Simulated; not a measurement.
# A hop: V_F in RbCdF₃

An F vacancy in RbCdF₃ (Pm3̄m), in a supercell of 40 atoms with charge +1. A path for an F atom between two relaxed sites was found by the nudged elastic band method with three images, the highest of which climbs to the saddle (LDA). Points are images; the line only guides the eye.

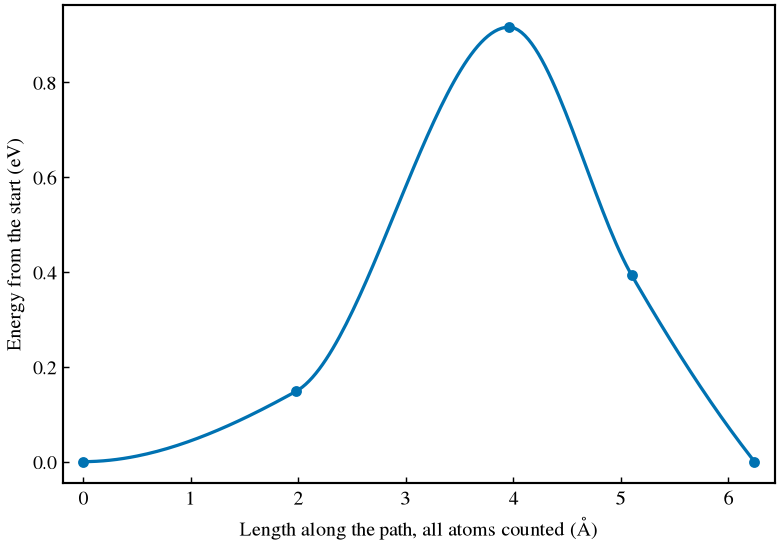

The barrier is 0.92 eV, the same both ways to within 0.01 eV. At the highest image the moving F atom is 2.18 Å from its nearest neighbour, a Cd atom, against 2.17 Å at the start. With an assumed attempt frequency of 10¹³ per second, that means about 1.7 × 10⁷ hops per second at 800 K. Charged cells stand in a uniform background. The host's structure is taken as given; whether RbCdF₃ has it at room conditions isn't tested.

Values given without a source come from calculations.

Measured cost: 3.8 min on 4 threads of Arm Neoverse V2, shared host (nudged elastic band, LDA, Rb8Cd8F23, 39 atoms, charge +1, k-mesh 1×1×1, cutoff 420 eV).
